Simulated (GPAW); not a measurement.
**Cost against accuracy in the optics of BP**

Aim: to see which settings the spectrum of BP depends on, and what each costs.

Method: DFT, LDA, plane-wave PAW (GPAW data sets), scalar-relativistic, RPA, optical limit, in GPAW 26.7.0.

## Step 1: The structure

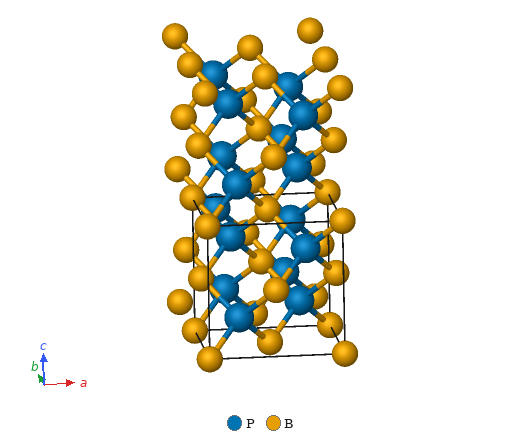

Start, viewed slightly off an axis; phosphorus blue, boron orange. 1×2×2 cells are drawn. This picture shows the conventional cell, with its axes. Bonds to atoms that aren't drawn are left out. Some periodic images of atoms are drawn too.

As a file:

```xyz
2
Lattice="0.0000 2.2690 2.2690 2.2690 0.0000 2.2690 2.2690 2.2690 0.0000" Properties=species:S:1:pos:R:3 pbc="T T T"
P     3.4035    3.4035    3.4035
B     0.0000    0.0000    0.0000
```

## Step 2: Bands for the response

The response needs many more empty bands than the density does.

This step: DFT, LDA, plane-wave PAW (GPAW data sets), scalar-relativistic, bands at fixed density (GPAW 26.7.0).

Input file nscf.py:

```python
from ase.dft.bandgap import bandgap
from gpaw import GPAW, FermiDirac

calc = GPAW('gs.gpw').fixed_density(kpts={'size': (13, 13, 13), 'gamma': True}, nbands=30, convergence={'bands': 24},
                                    occupations=FermiDirac(0.001), txt='nscf.txt')
print('gap (eV)', bandgap(calc, output=None)[0])
print('direct gap (eV)', bandgap(calc, direct=True, output=None)[0])
print('top band over the Fermi level (eV)', min(calc.get_eigenvalues(kpt=k)[23] for k in range(len(calc.get_ibz_k_points()))) - calc.get_fermi_level())
calc.write('full.gpw', mode='all')
```

Launch:

```bash
OMP_NUM_THREADS=1 python nscf.py
```

Numbers of over 12 decimals in the logs are rounded to 6 here.

Log:

```text
Diagonalizing LCAO Hamiltonian
Converting LCAO to pw mode
convergence criteria:
- Maximum integral of absolute [eigenst]ate change: 4e-08 eV^2 / valence electron
maximum number of iterations: 150

SCF iterations
|iter     |      energy | eigst |  dens |
|iter:   1||             | +3.46 |       |
|iter:   2||             | +1.72 |       |
|iter:   3||             | -0.47 |       |
[...]
|iter:   7||             | -6.05 |       |
|iter:   8||             | -6.90 |       |
|iter:   9||             | -7.55c|       |
SCF steps: 9
  __  _  _
 | _ |_)|_||  |
 |__||  | ||/\| - 26.7.0

Versions:
  Python: 3.12.14
  ASE:    3.29.0
  Numpy:  2.5.5
  Scipy:  1.18.1
  Libxc:  7.0.0

Input parameters:
  mode=PW(ecut=500.0),
  convergence={'bands': 24},
  gpts=array([18, 18, 18]),
  kpts=MonkhorstPack(size=(13, 13, 13), gamma=True),
  maxiter=150,
  nbands=30,
  occupations=Occupations(name='fermi-dirac', width=0.001, fixmagmom=False),
  parallel={},
  xc=XC(name='LDA')

--- standard output ---
gap (eV) 1.203905
direct gap (eV) 3.379134
top band over the Fermi level (eV) 37.816118
```

Elapsed: 25 s, on 1 thread of Arm Neoverse V2, shared host; peak memory 0.16 GiB.

Read-outs, printed or worked out from the files:

* gap on the k-mesh: 1.204 eV
* direct gap on the mesh: 3.379 eV

## Step 3: Dielectric function, RPA

Local fields let the induced charge screen the field inside the cell, which as a rule lowers ε, most along directions where the density is uneven.

This step: DFT, LDA, plane-wave PAW (GPAW data sets), scalar-relativistic, RPA, optical limit (GPAW 26.7.0).

Input file df.py:

```python
from gpaw.response.df import DielectricFunction

df = DielectricFunction('full.gpw', frequencies={'type': 'nonlinear', 'domega0': 0.03, 'omega2': 8},
                        ecut=50,
                        eta=0.15,
                        nbands=24,
                        txt='df.txt')
for direction in ['x']:
    df.get_dielectric_function(xc='RPA', direction=direction, filename=f'df_{direction}.csv')
```

Launch:

```bash
OMP_NUM_THREADS=1 python df.py
```

Log:

```text
Using integrator: PointIntegrator
NonLinearFrequencyDescriptor(from 0.000 to 62.066 eV, 492 points)
Nonperiodic BCs:  [False False False]
Using integrator: PointIntegrator
NonLinearFrequencyDescriptor(from 0.000 to 62.066 eV, 492 points)
Nonperiodic BCs:  [False False False]

Calculating chi0 body with:
    Ground state adapter containing:
    Number of spins: 1
    Number of kpoints: 2197
    Number of irreducible kpoints: 84
    Number of completely occupied states: 4
    Number of partially occupied states: 4

    Linear response parametrization:
    q_c: [0.0, 0.0, 0.0]
[...]
Calculating chi0 optical extensions with:
    Ground state adapter containing:
    Number of spins: 1
    Number of kpoints: 2197
    Number of irreducible kpoints: 84
    Number of completely occupied states: 4
    Number of partially occupied states: 4

    Linear response parametrization:
    Number of frequency points: 492
    Planewave cutoff: 50.0
    Number of bands: 24
    Number of planewaves: 15
    Broadening (eta): 0.15
Integrating chi0 head and wings.

Symmetries of q_c:
    Direct symmetries (Uq -> q): 24
    Indirect symmetries (TUq -> q): 24
In total 48 allowed symmetries.

84 groups of equivalent kpoints. 96.176604% reduction.

Integral kind: spectral function wings
```

Elapsed: 3.8 s, on 1 thread; peak memory 0.2 GiB.

This step gave:

| Item | Value |
| --- | --- |
| electronic dielectric constant ε∞, mean over x, y and z (by symmetry where fewer were run) | 9.094 |
| main peak of Im epsilon, first axis | 5.686 eV |

The Im ε, E ∥ x has structure finer than the step of the table below, so its rows give means over 1 eV, whole bins alone (the curve runs from 0 to 14.0 eV). Peaks (eV: height): 5.7: 30.1, 6.5: 24.5.

Values under the direct gap are tails of Lorentzian lines. Im ε, E ∥ x against photon energy; means over each step:

```
photon energy (eV)  Im ε, E ∥ x
                 1       0.0788
                 2        0.209
                 3        0.833
                 4         4.92
                 5         13.2
                 6         22.8
                 7         14.6
                 8         5.58
                 9         5.70
                10         3.04
                11         2.09
                12         2.04
                13         1.28
```

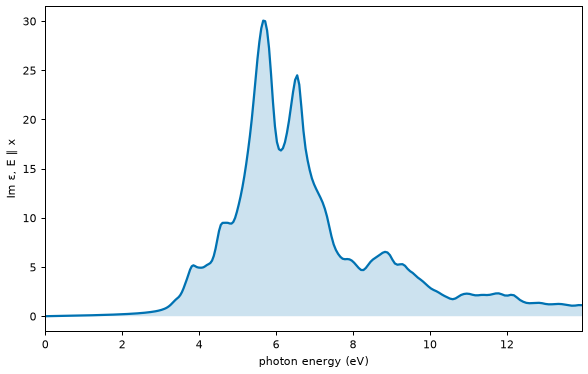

Im ε, E ∥ x, plotted against photon energy.

## Step 4: Scissors of 0.4 eV

A scissors shift moves all empty bands up rigidly, as a cheap stand-in for the quasiparticle correction.

df.py, as its differences from that of step 3:

```diff
@@ -6,2 +6,3 @@
                         nbands=24,
+                        eshift=0.4,
                         txt='df.txt')
```

Launch:

```bash
OMP_NUM_THREADS=1 python df.py
```

Log:

```text
Using integrator: PointIntegrator
NonLinearFrequencyDescriptor(from 0.000 to 62.066 eV, 492 points)
Nonperiodic BCs:  [False False False]
Using integrator: PointIntegrator
NonLinearFrequencyDescriptor(from 0.000 to 62.066 eV, 492 points)
Nonperiodic BCs:  [False False False]

Calculating chi0 body with:
    Ground state adapter containing:
    Number of spins: 1
    Number of kpoints: 2197
    Number of irreducible kpoints: 84
    Number of completely occupied states: 4
    Number of partially occupied states: 4

    Linear response parametrization:
    q_c: [0.0, 0.0, 0.0]
[...]
Calculating chi0 optical extensions with:
    Ground state adapter containing:
    Number of spins: 1
    Number of kpoints: 2197
    Number of irreducible kpoints: 84
    Number of completely occupied states: 4
    Number of partially occupied states: 4

    Linear response parametrization:
    Number of frequency points: 492
    Planewave cutoff: 50.0
    Number of bands: 24
    Number of planewaves: 15
    Broadening (eta): 0.15
Integrating chi0 head and wings.

Symmetries of q_c:
    Direct symmetries (Uq -> q): 24
    Indirect symmetries (TUq -> q): 24
In total 48 allowed symmetries.

84 groups of equivalent kpoints. 96.176604% reduction.

Integral kind: spectral function wings
```

Wall time 3.8 s (1 thread); peak memory 0.2 GiB.

Read-outs, printed or worked out from the files:

```
electronic dielectric constant ε∞, mean over x, y and z (by symmetry where fewer were run) : 8.601
main peak of Im epsilon, first axis                                                        : 6.086 eV
```

The Im ε has structure finer than the step of the table below, so its rows give means over 1 eV, whole bins alone (the curve runs from 0 to 14.0 eV). Peaks (eV: height): base run 5.7: 30.1, 6.5: 24.5; scissors of 0.4 eV 6.1: 30.1, 6.9: 24.4.

The runs together. Table of Im ε by photon energy; means over each step:

```
photon energy (eV)  base run  scissors of 0.4 eV
                 1    0.0788              0.0625
                 2     0.209               0.156
                 3     0.833               0.406
                 4      4.92                3.10
                 5      13.2                8.33
                 6      22.8                22.2
                 7      14.6                18.4
                 8      5.58                7.65
                 9      5.70                5.69
                10      3.04                4.18
                11      2.09                2.13
                12      2.04                2.19
                13      1.28                1.51
```

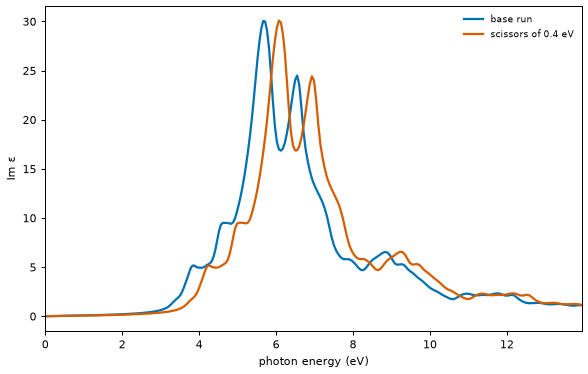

Im ε, plotted against photon energy.

ε∞ goes from 9.09 to 8.60 and the main peak goes from 5.69 to 6.09 eV, at about the same cost with the bands' step included (this step alone took 3.8 s, against 3.8 s).

## Step 5: Scissors of 0.8 eV

The gap is opened by hand; the transitions move up and the static response falls.

df.py, as its differences from that of step 4:

```diff
@@ -6,3 +6,3 @@
                         nbands=24,
-                        eshift=0.4,
+                        eshift=0.8,
                         txt='df.txt')
```

Launch:

```bash
OMP_NUM_THREADS=1 python df.py
```

Log:

```text
Using integrator: PointIntegrator
NonLinearFrequencyDescriptor(from 0.000 to 62.066 eV, 492 points)
Nonperiodic BCs:  [False False False]
Using integrator: PointIntegrator
NonLinearFrequencyDescriptor(from 0.000 to 62.066 eV, 492 points)
Nonperiodic BCs:  [False False False]

Calculating chi0 body with:
    Ground state adapter containing:
    Number of spins: 1
    Number of kpoints: 2197
    Number of irreducible kpoints: 84
    Number of completely occupied states: 4
    Number of partially occupied states: 4

    Linear response parametrization:
    q_c: [0.0, 0.0, 0.0]
[...]
Calculating chi0 optical extensions with:
    Ground state adapter containing:
    Number of spins: 1
    Number of kpoints: 2197
    Number of irreducible kpoints: 84
    Number of completely occupied states: 4
    Number of partially occupied states: 4

    Linear response parametrization:
    Number of frequency points: 492
    Planewave cutoff: 50.0
    Number of bands: 24
    Number of planewaves: 15
    Broadening (eta): 0.15
Integrating chi0 head and wings.

Symmetries of q_c:
    Direct symmetries (Uq -> q): 24
    Indirect symmetries (TUq -> q): 24
In total 48 allowed symmetries.

84 groups of equivalent kpoints. 96.176604% reduction.

Integral kind: spectral function wings
```

Run time: 3.8 s. Hardware: 1 thread; peak memory 0.2 GiB.

Numbers from this step:

```
electronic dielectric constant ε∞, mean over x, y and z (by symmetry where fewer were run) : 8.165
main peak of Im epsilon, first axis                                                        : 6.487 eV
```

The Im ε has structure finer than the step of the table below, so its rows give means over 1 eV, whole bins alone (the curve runs from 0 to 14.0 eV). Peaks (eV: height): base run 5.7: 30.1, 6.5: 24.5; scissors of 0.8 eV 6.5: 30.1, 7.3: 24.4.

The runs together. Table of Im ε by photon energy; means over each step:

```
photon energy (eV)  base run  scissors of 0.8 eV
                 1    0.0788              0.0507
                 2     0.209               0.122
                 3     0.833               0.269
                 4      4.92                1.37
                 5      13.2                6.19
                 6      22.8                17.1
                 7      14.6                21.7
                 8      5.58                11.4
                 9      5.70                5.49
                10      3.04                5.37
                11      2.09                2.57
                12      2.04                2.19
                13      1.28                1.87
```

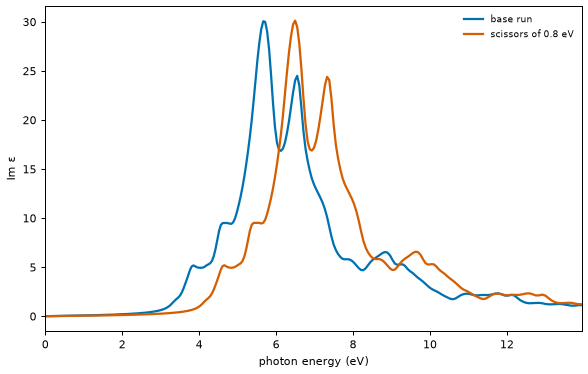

Im ε, plotted against photon energy.

ε∞ goes from 9.09 to 8.17 and the main peak goes from 5.69 to 6.49 eV, at about the same cost with the bands' step included (this step alone took 3.8 s, against 3.8 s).

## Step 6: Scissors of 1.2 eV

df.py, as its differences from that of step 5:

```diff
@@ -6,3 +6,3 @@
                         nbands=24,
-                        eshift=0.8,
+                        eshift=1.2,
                         txt='df.txt')
```

Launch:

```bash
OMP_NUM_THREADS=1 python df.py
```

Log:

```text
Using integrator: PointIntegrator
NonLinearFrequencyDescriptor(from 0.000 to 62.066 eV, 492 points)
Nonperiodic BCs:  [False False False]
Using integrator: PointIntegrator
NonLinearFrequencyDescriptor(from 0.000 to 62.066 eV, 492 points)
Nonperiodic BCs:  [False False False]

Calculating chi0 body with:
    Ground state adapter containing:
    Number of spins: 1
    Number of kpoints: 2197
    Number of irreducible kpoints: 84
    Number of completely occupied states: 4
    Number of partially occupied states: 4

    Linear response parametrization:
    q_c: [0.0, 0.0, 0.0]
[...]
Calculating chi0 optical extensions with:
    Ground state adapter containing:
    Number of spins: 1
    Number of kpoints: 2197
    Number of irreducible kpoints: 84
    Number of completely occupied states: 4
    Number of partially occupied states: 4

    Linear response parametrization:
    Number of frequency points: 492
    Planewave cutoff: 50.0
    Number of bands: 24
    Number of planewaves: 15
    Broadening (eta): 0.15
Integrating chi0 head and wings.

Symmetries of q_c:
    Direct symmetries (Uq -> q): 24
    Indirect symmetries (TUq -> q): 24
In total 48 allowed symmetries.

84 groups of equivalent kpoints. 96.176604% reduction.

Integral kind: spectral function wings
```

Run time: 3.8 s. Hardware: 1 thread; peak memory 0.2 GiB.

This step gave:

- electronic dielectric constant ε∞, mean over x, y and z (by symmetry where fewer were run): 7.783
- main peak of Im epsilon, first axis: 6.885 eV

The Im ε has structure finer than the step of the table below, so its rows give means over 0.5 eV, whole bins alone (the curve runs from 0 to 14.0 eV). Peaks (eV: height): base run 5.66: 30.1, 6.55: 24.5; scissors of 1.2 eV 6.87: 30.1, 7.73: 24.4.

The runs together. Table of Im ε by photon energy; means over each step:

```
photon energy (eV)  base run  scissors of 1.2 eV
               0.5    0.0366              0.0200
               1.0    0.0776              0.0414
               1.5     0.129              0.0659
               2.0     0.203              0.0961
               2.5     0.330               0.136
               3.0     0.672               0.194
               3.5      2.42               0.290
               4.0      5.03               0.495
               4.5      7.84                1.40
               5.0      11.6                4.40
               5.5      24.6                6.12
               6.0      20.7                9.84
               6.5      21.4                18.5
               7.0      13.6                25.5
               7.5      7.79                19.9
               8.0      5.40                17.4
               8.5      5.60                10.2
               9.0      5.89                5.93
               9.5      4.56                5.16
              10.0      2.97                6.24
              10.5      1.95                5.09
              11.0      2.20                3.59
              11.5      2.20                2.26
              12.0      2.16                2.08
              12.5      1.47                2.18
              13.0      1.27                2.24
              13.5      1.17                1.79
```

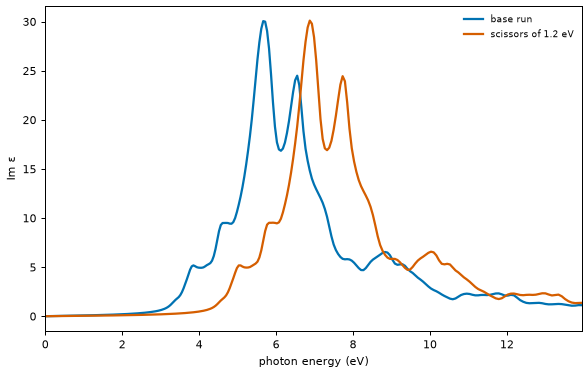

Im ε, plotted against photon energy.

ε∞ goes from 9.09 to 7.78 and the main peak goes from 5.69 to 6.88 eV, at about the same cost with the bands' step included (this step alone took 3.8 s, against 3.8 s).

## Step 7: Scissors of 1.6 eV

df.py, as its differences from that of step 6:

```diff
@@ -6,3 +6,3 @@
                         nbands=24,
-                        eshift=1.2,
+                        eshift=1.6,
                         txt='df.txt')
```

Launch:

```bash
OMP_NUM_THREADS=1 python df.py
```

Log:

```text
Using integrator: PointIntegrator
NonLinearFrequencyDescriptor(from 0.000 to 62.066 eV, 492 points)
Nonperiodic BCs:  [False False False]
Using integrator: PointIntegrator
NonLinearFrequencyDescriptor(from 0.000 to 62.066 eV, 492 points)
Nonperiodic BCs:  [False False False]

Calculating chi0 body with:
    Ground state adapter containing:
    Number of spins: 1
    Number of kpoints: 2197
    Number of irreducible kpoints: 84
    Number of completely occupied states: 4
    Number of partially occupied states: 4

    Linear response parametrization:
    q_c: [0.0, 0.0, 0.0]
[...]
Calculating chi0 optical extensions with:
    Ground state adapter containing:
    Number of spins: 1
    Number of kpoints: 2197
    Number of irreducible kpoints: 84
    Number of completely occupied states: 4
    Number of partially occupied states: 4

    Linear response parametrization:
    Number of frequency points: 492
    Planewave cutoff: 50.0
    Number of bands: 24
    Number of planewaves: 15
    Broadening (eta): 0.15
Integrating chi0 head and wings.

Symmetries of q_c:
    Direct symmetries (Uq -> q): 24
    Indirect symmetries (TUq -> q): 24
In total 48 allowed symmetries.

84 groups of equivalent kpoints. 96.176604% reduction.

Integral kind: spectral function wings
```

Elapsed: 3.8 s, on 1 thread; peak memory 0.2 GiB.

Numbers from this step:

```
electronic dielectric constant ε∞, mean over x, y and z (by symmetry where fewer were run) : 7.438
main peak of Im epsilon, first axis                                                        : 7.287 eV
```

(Part 1 of 2 ends here.)

[Machine, clock and banner lines and Python warnings are left out of the logs.]

[Logs are printed without paths, hosts, clocks, repeated set-up lines and the standing remarks that a program may print on its own settings, such as how far it seeks lower states.]

[Hosts, paths, dates, database ids (printed as entryN), source tags and the programs' standing remarks are cut or masked in the printed files.]
